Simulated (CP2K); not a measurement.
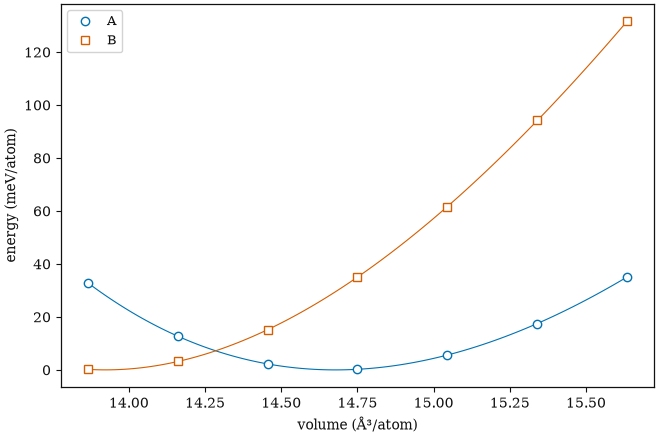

Plotted: energy against volume, with one curve for each functional, for Pd (space group Fm-3m). The labels are replaced by letters. In alphabetical order the cases are: LDA; PBEsol.

Computed with CP2K 2026.2: DFT in Gaussian orbitals with a plane-wave density, no spin polarisation; energies at scaled volumes of the given cell, shape and fractions fixed, counted from the fit's minimum, third-order Birch-Murnaghan fit. All runs: no spin polarisation.

k mesh 12×12×12; occupations Fermi–Dirac; density cutoff 6803 eV.

**Which letter stands for which functional?**

A: PBEsol; B: LDA.

Timing: of two timed runs behind this, the shorter took 11 min of wall time and the longer 12 min, on one thread of Arm Neoverse V2 or Intel Xeon 6975P-C (Granite Rapids). The hosts were shared, so the times are rough.
